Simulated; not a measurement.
**BSiNH (doublet): one geometry, many settings**

Aim: run BSiNH (doublet) at one geometry under a spread of methods and options, and see what each costs and gives.

The runs use an electronic-structure code, Gaussian basis; the settings change from run to run.

20 further runs of the same task are left out: 9 that didn't finish, 11 set aside as unsound or not needed.

### Step 1. What is computed

The geometry is a PBE0/def2-TZVP stationary point (not a proven minimum).

4 atoms, charge 0, spin multiplicity 2.

Atoms are counted from 1 here; the program's logs count them from 0.

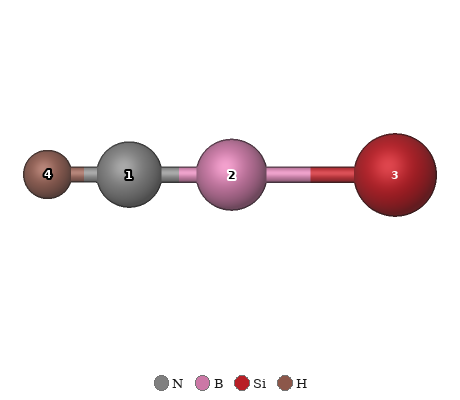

The geometry (nitrogen grey, boron pink, silicon red, hydrogen brown); atoms are numbered from 1 in the order of the file.

### Step 2. CCSD(T) on UHF/6-31G*

File in.yaml:

```yaml
crystal:
  periodic: [false, false, false]
  atoms:
    - {symbol: N, position_ang: [0.000000, 0.000000, 0.872300]}
    - {symbol: B, position_ang: [0.000000, 0.000000, -0.373400]}
    - {symbol: Si, position_ang: [0.000000, 0.000000, -2.364200]}
    - {symbol: H, position_ang: [0.000000, 0.000000, 1.865300]}
basis:
  gaussian: {orbitals: "6-31G*"}
magnetization: {spin_polarized: true, initial_magnetization: 1}
correlation: {method: ccsd_t, electrons: valence, diis_vectors: 4}
accuracy: high
```

On the command line:

```
dft run in.yaml --threads 1 --pin off --events-out ev --progress --plain --max-ram 2393MiB
```

Output, cut to the lines that bear on the results:

```text
Functional definition: HF
  name "HF"
  cite "Fock, Z. Phys. 61, 126 (1930) doi:10.1007/BF01340294"
  parent pbe
[...]
940 factors; integrals over basis functions are off by at most 3.6e-9 eV
[...]
mean field -10029.07214773 eV, -368.5616034797 hartree, gradient 3.0e-8 eV, S^2 0.828158; 18 other end points of the search recorded, 0 dependent functions left out
determinant -10029.07214773 eV, -368.5616034797 hartree, with singles and doubles -10037.74718229 eV, -368.8804051196 hartree
determinant -10027.13281852 eV, -368.4903344459 hartree, with singles and doubles -10035.57421785 eV, -368.8005501494 hartree
determinant -10027.11733765 eV, -368.4897655345 hartree, with singles and doubles -10035.66777699 eV, -368.8039883843 hartree
determinant -10026.22136909 eV, -368.4568392971 hartree, with singles and doubles -10033.85152788 eV, -368.7372424607 hartree
determinant -10026.03524012 eV, -368.4499991836 hartree, with singles and doubles -10034.64541952 eV, -368.7664174402 hartree
determinant -10029.07025646 eV, -368.5615339770 hartree, with singles and doubles -10037.76298630 eV, -368.8809859062 hartree
determinant -10029.07214773 eV, -368.5616034797 hartree, with singles and doubles -10037.76177405 eV, -368.8809413569 hartree
determinant -10029.07025646 eV, -368.5615339770 hartree, with singles and doubles -10037.76356676 eV, -368.8810072379 hartree
[...]
7 core orbitals not correlated: weight in the atoms' cores, before any rotation towards them, 1.000 or more for the frozen orbitals, at most 0.000 for the correlated occupied ones
reference -10029.07025646 eV, -368.5615339770 hartree; 7, 6 occupied and 37, 38 virtual orbitals, 940 factors
second order -7.96101777 eV of doubles, -0.00000000 eV of singles
cycle   1  -8.69330820 eV  change    2.1e-6 eV  update   2.4e-6
[...]
cycle  14  -8.69330709 eV  change  -8.4e-10 eV  update  8.5e-10
perturbative correction -0.34778786 eV, -0.0127809681 hartree
Total energy: -10038.11135141 eV, -368.8937880881 hartree
```

It took 85 s on 1 thread of Intel Xeon at 2.50GHz, shared host.

From the report: ⟨S²⟩ of the determinant 0.767 (pure doublet: 0.75); correlation -9.0411 eV; T1 0.023; largest double amplitude 0.08.

### Step 3. CCSD on UHF/def2-mTZVP

Edit in.yaml of step 2 so:

```diff
@@ -8,5 +8,4 @@
 basis:
-  gaussian: {orbitals: "6-31G*"}
+  gaussian: {orbitals: def2-mTZVP}
 magnetization: {spin_polarized: true, initial_magnetization: 1}
-correlation: {method: ccsd_t, electrons: valence, diis_vectors: 4}
-accuracy: high
+correlation: {method: ccsd, electrons: valence}
```

Launched as before.

Output, cut to the lines that bear on the results:

```text
Functional definition: HF
  name "HF"
  cite "Fock, Z. Phys. 61, 126 (1930) doi:10.1007/BF01340294"
  parent pbe
[...]
548 factors; integrals over basis functions are off by at most 1.0e-3 eV
[...]
mean field -10030.29072364 eV, -368.6063853184 hartree, gradient 3.1e-6 eV, S^2 0.807350; 17 other end points of the search recorded, 0 dependent functions left out
determinant -10030.29072364 eV, -368.6063853184 hartree, with singles and doubles -10039.11735722 eV, -368.9307581198 hartree
determinant -10028.29823889 eV, -368.5331628545 hartree, with singles and doubles -10036.91060457 eV, -368.8496614557 hartree
determinant -10028.28901170 eV, -368.5328237617 hartree, with singles and doubles -10037.01027393 eV, -368.8533242369 hartree
determinant -10027.35979114 eV, -368.4986755359 hartree, with singles and doubles -10035.14948616 eV, -368.7849415478 hartree
determinant -10027.23311455 eV, -368.4940202571 hartree, with singles and doubles -10035.97952992 eV, -368.8154450934 hartree
determinant -10030.28985420 eV, -368.6063533673 hartree, with singles and doubles -10039.12837525 eV, -368.9311630248 hartree
determinant -10030.29072364 eV, -368.6063853184 hartree, with singles and doubles -10039.12769313 eV, -368.9311379573 hartree
determinant -10030.28985420 eV, -368.6063533673 hartree, with singles and doubles -10039.12889418 eV, -368.9311820951 hartree
7 core orbitals not correlated: weight in the atoms' cores, before any rotation towards them, 1.000 or more for the frozen orbitals, at most 0.000 for the correlated occupied ones
reference -10030.28985420 eV, -368.6063533673 hartree; 7, 6 occupied and 49, 50 virtual orbitals, 548 factors
second order -8.18946163 eV of doubles, -0.00000000 eV of singles
cycle   1  -8.83903831 eV  change    1.7e-6 eV  update   2.0e-6
Total energy: -10039.12889251 eV, -368.9311820340 hartree
```

Wall time 89 s (1 thread of Intel Xeon at 2.50GHz, shared host).

From the report: ⟨S²⟩ of the determinant 0.766 (pure doublet: 0.75); correlation -8.8390 eV; T1 0.022; largest double amplitude 0.08.

### Step 4. CCSD(T) on UHF/cc-pVDZ

Edit in.yaml of step 3 so:

```diff
@@ -8,4 +8,5 @@
 basis:
-  gaussian: {orbitals: def2-mTZVP}
+  gaussian: {orbitals: cc-pVDZ}
 magnetization: {spin_polarized: true, initial_magnetization: 1}
-correlation: {method: ccsd, electrons: valence}
+correlation: {method: ccsd_t, electrons: valence}
+output: {forces: true}
```

Same command.

Output, cut to the lines that bear on the results:

```text
Functional definition: HF
  name "HF"
  cite "Fock, Z. Phys. 61, 126 (1930) doi:10.1007/BF01340294"
  parent pbe
[...]
498 factors; integrals over basis functions are off by at most 1.2e-3 eV
[...]
mean field -10029.81796169 eV, -368.5890116373 hartree, gradient 2.8e-6 eV, S^2 0.866485; 18 other end points of the search recorded, 0 dependent functions left out
determinant -10029.81796169 eV, -368.5890116373 hartree, with singles and doubles -10038.73060636 eV, -368.9165452876 hartree
determinant -10027.89496676 eV, -368.5183428769 hartree, with singles and doubles -10036.63451254 eV, -368.8395152606 hartree
determinant -10027.87899168 eV, -368.5177558038 hartree, with singles and doubles -10036.54641320 eV, -368.8362776696 hartree
determinant -10026.96329645 eV, -368.4841046247 hartree, with singles and doubles -10034.81526153 eV, -368.7726590192 hartree
[...]
7 core orbitals not correlated: weight in the atoms' cores, before any rotation towards them, 1.000 or more for the frozen orbitals, at most 0.000 for the correlated occupied ones
reference -10029.81322334 eV, -368.5888375063 hartree; 7, 6 occupied and 37, 38 virtual orbitals, 498 factors
second order -8.15905239 eV of doubles, -0.00000000 eV of singles
cycle   1  -8.94152863 eV  change    1.8e-6 eV  update   2.4e-6
cycle   2  -8.94152864 eV  change   -7.5e-9 eV  update   1.4e-6
perturbative correction -0.36577127 eV, -0.0134418464 hartree
[...]
Total energy: -10039.12052326 eV, -368.9308744694 hartree
Atom 0 at     0.000000     0.000000     0.872300 Å, force    -0.000000    -0.000000     1.086627 eV/Å
Atom 1 at     0.000000     0.000000    -0.373400 Å, force    -0.000000    -0.000000    -1.153869 eV/Å
Atom 2 at     0.000000     0.000000    -2.364200 Å, force    -0.000000     0.000000    -0.478742 eV/Å
Atom 3 at     0.000000     0.000000     1.865300 Å, force     0.000000     0.000000     0.545985 eV/Å
Dipole moment:     0.000000     0.000000     0.189497 e Å
```

It took 69 s on 1 thread of Intel Xeon at 2.50GHz, shared host.

From the report: ⟨S²⟩ of the determinant 0.771 (pure doublet: 0.75); correlation -9.3073 eV; T1 0.023; largest double amplitude 0.08.

### Step 5. The runs in one table

Where basis and cores are those of an earlier UCCSDT(Q)/cc-pVDZ run (-10039.1872 eV), and the state is the same kind, the miss against it is given.

```tsv
level	correlated	functions	energy (eV)	from UCCSDT(Q) (meV)	time
CCSD(T) on UHF/6-31G*	valence	51	-10038.1114		85 s
CCSD on UHF/def2-mTZVP	valence	63	-10039.1289		89 s
CCSD(T) on UHF/cc-pVDZ	valence	51	-10039.1205	66.7	69 s
```

### Step 6. What came out

```
quantity                         value
    runs                             3
quickest  CCSD(T) on UHF/cc-pVDZ, 69 s
 slowest  CCSD on UHF/def2-mTZVP, 89 s
```

Total energies in different bases, with other cores or another treatment of relativity can't be set against each other. The times lie within a factor of two.
